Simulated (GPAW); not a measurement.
# ZnGeP2 (I-42d): G0W0 with GPAW, start to end

Aim: the G0W0 gap of ZnGeP2 (I-42d) on PBE, step by step.

Calculated with GPAW 26.7.0; PBE and many-body steps on it, plane waves.

The database entry behind the starting cell differs from later determinations by our own check (c about 0.5 % long), so it need not match the best structure at ambient conditions.

## 1. Set-up

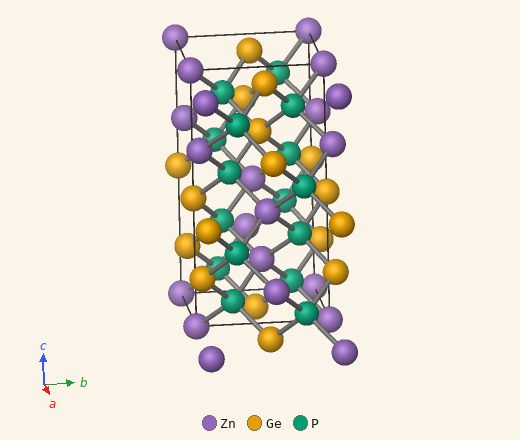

The cell as given, slightly off an axis (zinc purple, germanium orange, phosphorus teal). 2×1×1 cells are drawn. This picture shows the conventional cell, with its axes. Bonds to atoms that aren't drawn are left out. Some periodic images of atoms are drawn too.

Structure file:

```cif
data_structure
_symmetry_space_group_name_H-M 'P 1'
_symmetry_Int_Tables_number 1
_cell_length_a 6.6219
_cell_length_b 6.6219
_cell_length_c 6.6219
_cell_angle_alpha 131.306
_cell_angle_beta 131.306
_cell_angle_gamma 71.328
_cell_volume 160.39
loop_
_atom_site_label
_atom_site_type_symbol
_atom_site_fract_x
_atom_site_fract_y
_atom_site_fract_z
_atom_site_occupancy
Zn1 Zn 0.00000 0.00000 0.00000 1
Zn2 Zn 0.75000 0.25000 0.50000 1
Ge3 Ge 0.50000 0.50000 0.00000 1
Ge4 Ge 0.25000 0.75000 0.50000 1
P5 P 0.37500 0.38900 0.51400 1
P6 P 0.61100 0.12500 0.98600 1
P7 P 0.87500 0.86100 0.48600 1
P8 P 0.13900 0.62500 0.01400 1
```

The cell and positions come from the Crystallography Open Database and are kept as given unless a step says otherwise.

## 2. Ground state

This step: GPAW 26.7.0; DFT, PBE, plane waves, PAW.

The ground-state density comes first.

Contents of run.py:

```python
import json
import numpy as np
from gpaw.mpi import world
from ase import Atoms
from gpaw import GPAW, PW, FermiDirac

atoms = Atoms(['Zn', 'Zn', 'Ge', 'Ge', 'P', 'P', 'P', 'P'],
    cell=[[-2.7300000000, 2.7300000000, 5.3800000000],
      [2.7300000000, -2.7300000000, 5.3800000000],
      [2.7300000000, 2.7300000000, -5.3800000000]],
    scaled_positions=[[0.0000000000, 0.0000000000, 0.0000000000],
      [0.7500000000, 0.2500000000, 0.5000000000],
      [0.5000000000, 0.5000000000, 0.0000000000],
      [0.2500000000, 0.7500000000, 0.5000000000],
      [0.3750000000, 0.3890000000, 0.5140000000],
      [0.6110000000, 0.1250000000, 0.9860000000],
      [0.8750000000, 0.8610000000, 0.4860000000],
      [0.1390000000, 0.6250000000, 0.0140000000]],
    pbc=(True, True, True))
calc = GPAW(mode=PW(600),
    xc='PBE',
    kpts={'size': (6, 6, 6), 'gamma': True},
    occupations=FermiDirac(0.001),
    nbands=-10,
    convergence={'density': 1e-6, 'bands': -3},
    maxiter=100,
    txt='gs.txt')
atoms.calc = calc
res = {'energy': atoms.get_potential_energy()}
kpts = calc.get_ibz_k_points()
res['kpts'] = kpts
res['eigenvalues'] = [calc.get_eigenvalues(kpt=k) for k in range(len(kpts))]
res['n_electrons'] = calc.get_number_of_electrons()
calc.write('gs.gpw')

if world.rank == 0:
    with open('result.json', 'w') as f:
        json.dump(res, f, default=lambda x: x.tolist())
```

Command:

```bash
$ mpirun -n 4 gpaw python run.py
```

Numbers of over 12 decimals in the logs are rounded to 6 here.

Log:

```text
__  _  _
 | _ |_)|_||  |
 |__||  | ||/\| - 26.7.0

Input parameters:
  mode=PW(ecut=600.0),
  convergence={'density': 1e-06, 'bands': -3},
  kpts=MonkhorstPack(size=(6, 6, 6), gamma=True),
  maxiter=100,
  nbands=-10,
  occupations=Occupations(name='fermi-dirac', width=0.001, fixmagmom=False),
  xc=XC(name='PBE')
  [... matrices ...]
Diagonalizing LCAO Hamiltonian
Converting LCAO to pw mode

            P

        Ge

          Zn
           P   Ge
             P

              P
        Zn

Atoms  # Å, Bohr magnetons
|   | symbol |        x |         y |         z |    initial magnetic moments |
| 0 |     Zn | 0.000000 |  0.000000 |  0.000000 | ( 0.0000,  0.0000,  0.0000) |
| 1 |     Zn | 0.000000 |  2.730000 |  2.690000 | ( 0.0000,  0.0000,  0.0000) |
| 2 |     Ge | 0.000000 |  0.000000 |  5.380000 | ( 0.0000,  0.0000,  0.0000) |
| 3 |     Ge | 2.730000 |  0.000000 |  2.690000 | ( 0.0000,  0.0000,  0.0000) |
| 4 |      P | 1.441440 |  1.365000 |  1.345000 | ( 0.0000,  0.0000,  0.0000) |
| 5 |      P | 1.365000 |  4.018560 | -1.345000 | ( 0.0000,  0.0000,  0.0000) |
| 6 |      P | 1.288560 |  1.365000 |  6.725000 | ( 0.0000,  0.0000,  0.0000) |
| 7 |      P | 1.365000 | -1.288560 |  4.035000 | ( 0.0000,  0.0000,  0.0000) |

Unit cell  # Å
| periodic |         x |         y |         z |  lengths |     angles |
|      yes | -2.730000 |  2.730000 |  5.380000 | 6.621948 | 131.305557 |
|      yes |  2.730000 | -2.730000 |  5.380000 | 6.621948 | 131.305557 |
|      yes |  2.730000 |  2.730000 | -5.380000 | 6.621948 |  71.328061 |

Number of symmetries: 4
Symmetry operations  # r_c * U_cc + t_c -> r_c
|   | kind |            matrix            |
| 0 |  E   |  1, 0, 0,  0, 1, 0,  0, 0, 1 |
| 1 |  C2  |  0, 1, 0,  1, 0, 0, -1,-1,-1 |
| 2 |  S4  |  0, 0, 1, -1,-1,-1,  0, 1, 0 |
| 3 |  S4  | -1,-1,-1,  0, 0, 1,  1, 0, 0 |

BZ-sampling:
  Number of BZ points: 216
  Number of IBZ points: 36

  Monkhorst-Pack size: [6, 6, 6]
  Monkhorst-Pack shift: [0.083333, 0.083333, 0.083333]

K-points  # in reciprocal-cell coordinates
|     |                                coordinates |     weight |
|   0 | (  0.00000000,   0.00000000,   0.00000000) | 0.00462963 |
|   1 | (  0.16666667,  -0.16666667,   0.00000000) | 0.01851852 |
|   2 | (  0.16666667,  -0.16666667,   0.16666667) | 0.01851852 |
|   3 | (  0.16666667,   0.00000000,   0.00000000) | 0.03703704 |
|   4 | (  0.16666667,   0.16666667,  -0.16666667) | 0.00925926 |
|   5 | (  0.33333333,  -0.33333333,  -0.16666667) | 0.01851852 |
|   6 | (  0.33333333,  -0.33333333,   0.00000000) | 0.01851852 |
|   7 | (  0.33333333,  -0.33333333,   0.16666667) | 0.01851852 |
|   8 | (  0.33333333,  -0.33333333,   0.33333333) | 0.01851852 |
|   9 | (  0.33333333,  -0.16666667,  -0.16666667) | 0.03703704 |
| ... |                                            |            |
|  35 | (  0.50000000,   0.50000000,   0.50000000) | 0.00462963 |

Plane wave coefficients: 5378
Cutoff: 600.0 eV

Spin-components: 1 (collinear spins)
Bands:           36
Projectors:      42
Spin-degeneracy: 2
Datatype:        complex128

  Storage: CPU
  Wave functions: 110_916_864 bytes (27_729_216 per core)
  Projectors: 101_673_792 bytes (25_418_448 per core)
  [... matrices ...]
Parallelization:
  kpt:    4
  domain: 1
  band:   1

Density:
  Valence electrons: 52.0
  Components: 1
  Grid points: [40 40 40]
  Charge: 0.0  # |e|

Potential:
  Grid points: [40 40 40]

species:
  Zn:
    name:    Zinc
    Z:       30.0
    valence: 12
    core:    18
    charge:  0.0  # [|e|]
    compensation charges:
      type: gauss
      rc: 0.37  # [Å]
      lmax: 2
    cutoffs:
      filter: 2.14  # [Å]
      core: 2.28  # [Å]
    projectors
    | kind |    occ | energy [eV] | rcut [Å] |
    |   4s |  2.000 |      -5.977 |    1.286 |
    |   4p |  0.000 |      -1.117 |    1.270 |
    |   3d | 10.000 |     -10.142 |    1.180 |
    |    s |        |      21.234 |    1.286 |
    |    p |        |      26.095 |    1.270 |
    |    d |        |      17.070 |    1.180 |

    Using partial waves for Zn as LCAO basis

  Ge:
    name:    Germanium
    Z:       32.0
    valence: 4
    core:    28
    charge:  0.0  # [|e|]
    compensation charges:
      type: gauss
      rc: 0.32  # [Å]
      lmax: 2
    cutoffs:
      filter: 1.77  # [Å]
      core: 3.42  # [Å]
    projectors
    | kind |    occ | energy [eV] | rcut [Å] |
    |   4s |  2.000 |     -11.726 |    1.005 |
    |   4p |  2.000 |      -3.896 |    1.005 |
    |    s |        |      15.485 |    1.005 |
    |    p |        |      23.315 |    1.005 |
    |    d |        |       0.000 |    1.005 |

    Using partial waves for Ge as LCAO basis

  P:
    name:    Phosphorus
    Z:       15.0
    valence: 5
    core:    10
    charge:  0.0  # [|e|]
    compensation charges:
      type: gauss
      rc: 0.30  # [Å]
      lmax: 2
    cutoffs:
      filter: 1.69  # [Å]
      core: 1.81  # [Å]
    projectors
    | kind |    occ | energy [eV] | rcut [Å] |
    |   3s |  2.000 |     -13.968 |    0.953 |
    |   3p |  3.000 |      -5.506 |    0.953 |
    |    s |        |      13.244 |    0.953 |
    |    p |        |      21.705 |    0.953 |
    |    d |        |       0.000 |    0.953 |

    Using partial waves for P as LCAO basis

Reference energy: -249129.583646  # eV

eigensolver:
  PPCG
  Converge bands: -3
  niter=2

density mixing:
  MSR1-Mixer
  Pratt-step length: 0.05
  Maximum mixing coefficient: 0.75
  Old densities: 10
  SVD Regularization: 0.005
  Good broyden scale: 1.0
  Trust region scale: 1.0
  Backstep threshold: 4.0
  History deletion threshold: 6.0
  Fourier metric: weight=20.0, sigma=0.015

occupation numbers:
  Fermi-Dirac:
    width: 0.0010  # eV

poisson solver:
  ecut: 4800.0  # eV

xc functional:
  name: PBE with 2 nearest neighbor stencil

Initialization done in: 3.715 s

convergence criteria:
- Maximum integral of absolute [dens]ity change: 1e-06 electrons / valence electron
- Maximum [total energy] change in last 3 cyles: 0.0005 eV / valence electron
- Maximum integral of absolute [eigenst]ate change: 4e-08 eV^2 / valence electron
maximum number of iterations: 100

SCF iterations
|iter     |     time |      energy | eigst |  dens |
|iter:   1|  |  -35.389310 | +1.36 |       |
|iter:   2|  |  -35.249587 | +0.85 | -1.04 |
|iter:   3|  |  -34.583591 | +0.29 | -1.08 |
|iter:   4|  |  -34.532987 | -0.12 | -1.52 |
|iter:   5|  |  -34.522965 | -0.39 | -2.19 |
|iter:   6|  |  -34.524437c| -0.69 | -2.46 |
|iter:   7|  |  -34.524516c| -0.83 | -3.23 |
|iter:   8|  |  -34.524520c| -1.06 | -3.88 |
|iter:   9|  |  -34.524520c| -1.18 | -4.73 |
|iter:  10|  |  -34.524520c| -1.38 | -5.06 |
|iter:  11|  |  -34.524520c| -1.48 | -5.63 |
|iter:  12|  |  -34.524520c| -1.65 | -6.21c|
|iter:  13|  |  -34.524520c| -1.74 | -6.79c|
|iter:  14|  |  -34.524520c| -1.91 | -7.41c|
|iter:  15|  |  -34.524520c| -1.99 | -8.15c|
|iter:  16|  |  -34.524520c| -2.14 | -8.46c|
|iter:  17|  |  -34.524520c| -2.22 | -8.85c|
|iter:  18|  |  -34.524520c| -2.38 | -9.29c|
|iter:  19|  |  -34.524520c| -2.45 | -9.82c|
|iter:  20|  |  -34.524520c| -2.60 |-10.22c|
|iter:  21|  |  -34.524520c| -2.68 |-10.66c|
|iter:  22|  |  -34.524520c| -2.81 |-11.32c|
|iter:  23|  |  -34.524520c| -2.91 |-11.75c|
|iter:  24|  |  -34.524520c| -3.01 |-11.96c|
|iter:  25|  |  -34.524520c| -3.09 |-12.30c|
|iter:  26|  |  -34.524520c| -3.22 |-12.41c|
|iter:  27|  |  -34.524520c| -3.29 |-12.61c|
|iter:  28|  |  -34.524520c| -3.38 |-12.69c|
|iter:  29|  |  -34.524520c| -3.49 |-12.81c|
[...]
|iter:  55|  |  -34.524520c| -5.44 |-14.41c|
|iter:  56|  |  -34.524520c| -5.51 |-14.68c|
|iter:  57|  |  -34.524520c| -5.58 |-14.44c|
|iter:  58|  |  -34.524520c| -5.64 |-14.59c|
|iter:  59|  |  -34.524520c| -5.70 |-14.56c|
[... further lines of this kind ...]
|iter:  82|  |  -34.524520c| -7.41c|-15.34c|

Converged in 82 steps
SCF loop duration: 314.036 s (3.830 s/step)
Energy contributions relative to reference atoms: (reference = -249129.583646)
  [... matrices ...]
Energy contributions:
  Kinetic:          57.875565
  Coulomb:         -50.328478
  Zero:             -0.114856
  External:          0.000000
  Xc:              -41.956751
  Entropy:          -0.000000
  Spinorbit:         0.000000
  ----------------------------
  Free energy:     -34.524520
  Extrapolated:    -34.524520

dipole moment: (-14.476165, -13.733996, 7.192486)  # |e|*Ang

Fermi level: 5.697
Eigenvalues  # (at kpt = [0.000, 0.000, 0.000])
| band index |      eig [eV] | occ [0-2] |
|          0 |        -8.029 |     2.000 |
|        ... |               |           |
|         18 |         0.906 |     2.000 |
|         19 |         1.239 |     2.000 |
|         20 |         1.700 |     2.000 |
|         21 |         2.826 |     2.000 |
|         22 |         2.826 |     2.000 |
|         23 |         5.136 |     2.000 |
|         24 |         5.136 |     2.000 |
|         25 |         5.193 |     2.000 |
|         26 |         6.701 |     0.000 |
[...]
|         30 |         8.429 |     0.000 |
|         31 |         8.641 |     0.000 |
|         32 |         9.988 |     0.000 |
|         33 |        10.006 |     0.000 |
|        ... |               |           |
|         35 |        10.134 |     0.000 |

Gap: 1.402 eV
Transition (v -> c):
  (s=0, k=0, n=25, [0.00, 0.00, 0.00]) -> (s=0, k=32, n=26, [0.50, 0.50, 0.00])
Direct/indirect transitions are different
Direct gap: 1.508 eV
Transition at: (s=0, k=0, n=25, [0.00, 0.00, 0.00])
# Writing to gs.gpw (mode='')
  [... matrices ...]
```

Wall time 5.3 min (4 MPI ranks of Arm Neoverse V1, shared host); peak memory 1.2 GiB.

This step gave:

```
total energy               : -34.52 eV
gap                        : 1.402 eV
k of the valence top       : 0, 0, 0
k of the conduction bottom : 0.5, 0.5, 0
least direct gap           : 1.508 eV
```

The gap is indirect, with the least direct gap 0.11 eV higher.

## 3. Bands along the symmetry lines

The cheap functional maps the bands first; the places of the edges decide which points the dearer methods must see.

Contents of run.py:

```python
import json
import numpy as np
from gpaw.mpi import world
from gpaw import GPAW

path = [[0.000000, 0.000000, 0.000000],
    [0.000000, 0.000000, 0.062500],
    [0.000000, 0.000000, 0.125000],
    [0.000000, 0.000000, 0.187500],
    [0.000000, 0.000000, 0.250000],
    [0.000000, 0.000000, 0.312500],
    [0.000000, 0.000000, 0.375000],
    [0.000000, 0.000000, 0.437500],
    [0.000000, 0.000000, 0.500000],
    [0.031250, 0.031250, 0.468750],
    [0.062500, 0.062500, 0.437500],
    [0.093750, 0.093750, 0.406250],
    [0.125000, 0.125000, 0.375000],
    [0.156250, 0.156250, 0.343750],
    [0.187500, 0.187500, 0.312500],
    [0.218750, 0.218750, 0.281250],
    [0.250000, 0.250000, 0.250000],
    [0.218750, 0.281250, 0.218750],
    [0.187500, 0.312500, 0.187500],
    [0.156250, 0.343750, 0.156250],
    [0.125000, 0.375000, 0.125000],
    [0.093750, 0.406250, 0.093750],
    [0.062500, 0.437500, 0.062500],
    [0.031250, 0.468750, 0.031250],
    [0.000000, 0.500000, 0.000000],
    [0.000000, 0.437500, 0.000000],
    [0.000000, 0.375000, 0.000000],
    [0.000000, 0.312500, 0.000000],
    [0.000000, 0.250000, 0.000000],
    [0.000000, 0.187500, 0.000000],
    [0.000000, 0.125000, 0.000000],
    [0.000000, 0.062500, 0.000000],
    [0.000000, 0.000000, 0.000000],
    [0.062500, 0.062500, -0.062500],
    [0.125000, 0.125000, -0.125000],
    [0.187500, 0.187500, -0.187500],
    [0.250000, 0.250000, -0.250000],
    [0.312500, 0.312500, -0.312500],
    [0.375000, 0.375000, -0.375000],
    [0.437500, 0.437500, -0.437500],
    [0.500000, 0.500000, -0.500000],
    [0.476797, 0.523203, -0.476797],
    [0.453593, 0.546407, -0.453593],
    [0.430390, 0.569610, -0.430390],
    [0.407186, 0.592814, -0.407186],
    [0.383983, 0.616017, -0.383983],
    [0.360779, 0.639221, -0.360779],
    [0.337576, 0.662424, -0.337576],
    [0.314373, 0.685627, -0.314373],
    [-0.314373, 0.314373, 0.314373],
    [-0.275076, 0.275076, 0.275076],
    [-0.235779, 0.235779, 0.235779],
    [-0.196483, 0.196483, 0.196483],
    [-0.157186, 0.157186, 0.157186],
    [-0.117890, 0.117890, 0.117890],
    [-0.078593, 0.078593, 0.078593],
    [-0.039297, 0.039297, 0.039297],
    [0.000000, 0.000000, 0.000000],
    [0.000000, 0.000000, 0.500000],
    [-0.016093, 0.016093, 0.500000],
    [-0.032186, 0.032186, 0.500000],
    [-0.048279, 0.048279, 0.500000],
    [-0.064373, 0.064373, 0.500000],
    [-0.080466, 0.080466, 0.500000],
    [-0.096559, 0.096559, 0.500000],
    [-0.112652, 0.112652, 0.500000],
    [-0.128745, 0.128745, 0.500000],
    [0.500000, 0.500000, -0.128745],
    [0.500000, 0.500000, -0.175152],
    [0.500000, 0.500000, -0.221559],
    [0.500000, 0.500000, -0.267966],
    [0.500000, 0.500000, -0.314373],
    [0.500000, 0.500000, -0.360779],
    [0.500000, 0.500000, -0.407186],
    [0.500000, 0.500000, -0.453593],
    [0.500000, 0.500000, -0.500000]]
calc = GPAW('gs.gpw').fixed_density(kpts=path,
    symmetry='off',
    nbands=36,
    convergence={'bands': 32},
    txt='bands.txt')
res = {}
kpts = calc.get_ibz_k_points()
res['kpts'] = kpts
res['eigenvalues'] = [calc.get_eigenvalues(kpt=k) for k in range(len(kpts))]
res['n_electrons'] = calc.get_number_of_electrons()

if world.rank == 0:
    with open('result.json', 'w') as f:
        json.dump(res, f, default=lambda x: x.tolist())
```

Command:

```bash
$ mpirun -n 4 gpaw python run.py
```

Log:

```text
Diagonalizing LCAO Hamiltonian
Converting LCAO to pw mode
convergence criteria:
- Maximum integral of absolute [eigenst]ate change: 4e-08 eV^2 / valence electron
maximum number of iterations: 100

SCF iterations
|iter     |     time |      energy | eigst |  dens |
|iter:   1|  |             | +1.14 |       |
|iter:   2|  |             | +0.40 |       |
|iter:   3|  |             | -0.06 |       |
[...]
|iter:  23|  |             | -6.92 |       |
|iter:  24|  |             | -7.15 |       |
|iter:  25|  |             | -7.42c|       |
SCF steps: 25
  __  _  _
 | _ |_)|_||  |
 |__||  | ||/\| - 26.7.0

Input parameters:
  mode=PW(ecut=600.0),
  convergence={'bands': 32},
  gpts=array([40, 40, 40]),
  kpts=KPoints(kpts=array([[ 0.      ,  0.      ,  0.      ],
         [ 0.      ,  0.      ,  0.0625  ],
         [ 0.      ,  0.      ,  0.125   ],
         [ 0.      ,  0.      ,  0.1875  ],
[...]
[ 0.476797,  0.523203, -0.476797],
         [ 0.453593,  0.546407, -0.453593],
[...]
[ 0.407186,  0.592814, -0.407186],
         [ 0.383983,  0.616017, -0.383983],
         [ 0.360779,  0.639221, -0.360779],
         [ 0.337576,  0.662424, -0.337576],
         [ 0.314373,  0.685627, -0.314373],
         [-0.314373,  0.314373,  0.314373],
         [-0.275076,  0.275076,  0.275076],
         [-0.235779,  0.235779,  0.235779],
         [-0.196483,  0.196483,  0.196483],
         [-0.157186,  0.157186,  0.157186],
         [-0.11789 ,  0.11789 ,  0.11789 ],
         [-0.078593,  0.078593,  0.078593],
         [-0.039297,  0.039297,  0.039297],
         [ 0.      ,  0.      ,  0.      ],
         [ 0.      ,  0.      ,  0.5     ],
         [-0.016093,  0.016093,  0.5     ],
         [-0.032186,  0.032186,  0.5     ],
         [-0.048279,  0.048279,  0.5     ],
[...]
[-0.112652,  0.112652,  0.5     ],
         [-0.128745,  0.128745,  0.5     ],
         [ 0.5     ,  0.5     , -0.128745],
         [ 0.5     ,  0.5     , -0.175152],
         [ 0.5     ,  0.5     , -0.221559],
[...]
[ 0.5     ,  0.5     , -0.407186],
         [ 0.5     ,  0.5     , -0.453593],
         [ 0.5     ,  0.5     , -0.5     ]])),
  maxiter=100,
  nbands=36,
  occupations=Occupations(name='fermi-dirac', width=0.001, fixmagmom=False),
  parallel={},
  symmetry=Symmetry(point_group=False, time_reversal=False),
  xc=XC(name='PBE')
  [... matrices ...]
timing:  # [seconds]
  Total: 0.029  # ━━━━━━━━━━━━━━━━━━━━━━━━━━━━━━━━━━━━━━━━━━━━━━━━━━━━━━━━━━━
```

Wall time 3.2 min (4 MPI ranks); peak memory 1.5 GiB.

This step gave:

```yaml
gap: 1.342 eV
k_of_the_valence_top: 0, 0, 0
k_of_the_conduction_bottom: 0.4304, 0.5696, -0.4304
least_direct_gap: 1.508 eV
```

The gap is 1.342 eV, −0.059 eV from the run before at this level.

The electronic bands at the labelled points (eV, zero at the top of the highest filled band):

| point | band 23 | band 24 | band 25 | band 26 | band 27 | band 28 | band 29 | band 30 |
| --- | --- | --- | --- | --- | --- | --- | --- | --- |
| Γ | -2.37 | -0.06 | -0.06 | 0.00 | 1.51 | 1.51 | 1.84 | 3.24 |
| X | -1.09 | -1.09 | -0.66 | -0.66 | 1.40 | 1.40 | 3.14 | 3.14 |
| P | -1.07 | -1.07 | -0.99 | -0.99 | 2.07 | 2.07 | 2.89 | 2.89 |
| N | -2.29 | -1.76 | -1.52 | -0.86 | 2.46 | 2.61 | 2.92 | 4.05 |
| Γ | -2.37 | -0.06 | -0.06 | 0.00 | 1.51 | 1.51 | 1.84 | 3.24 |
| M | -1.87 | -1.87 | -1.19 | -1.19 | 1.47 | 1.47 | 1.62 | 1.62 |
| S | -2.23 | -2.01 | -1.10 | -0.72 | 1.55 | 2.62 | 2.72 | 3.14 |
| jump to S0 | -2.23 | -2.01 | -1.10 | -0.72 | 1.55 | 2.62 | 2.72 | 3.14 |
| Γ | -2.37 | -0.06 | -0.06 | 0.00 | 1.51 | 1.51 | 1.84 | 3.24 |
| jump to X | -1.09 | -1.09 | -0.66 | -0.66 | 1.40 | 1.40 | 3.14 | 3.14 |
| R | -1.19 | -1.19 | -0.99 | -0.99 | 1.77 | 1.77 | 3.58 | 3.58 |
| jump to G | -1.19 | -1.19 | -0.99 | -0.99 | 1.77 | 1.77 | 3.58 | 3.58 |
| M | -1.87 | -1.87 | -1.19 | -1.19 | 1.47 | 1.47 | 1.62 | 1.62 |

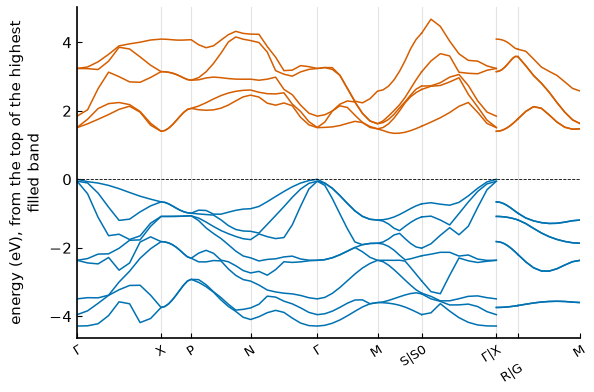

Electronic bands along the path; lines of filled and empty bands in two colours.

(Part 1 of 2 ends here.)

[Paths, hosts, dates, memory and timing lines, banners, echoed tables and standing remarks are left out of the program output.]

[Logs are printed without paths, hosts, clocks, repeated set-up lines and the standing remarks that a program may print on its own settings, such as how far it seeks lower states.]

[Runs of the session that timed out or met a known fault of the program may be left out.]

[Hosts, paths, dates, database ids (printed as entryN), source tags and the programs' standing remarks are cut or masked in the printed files.]
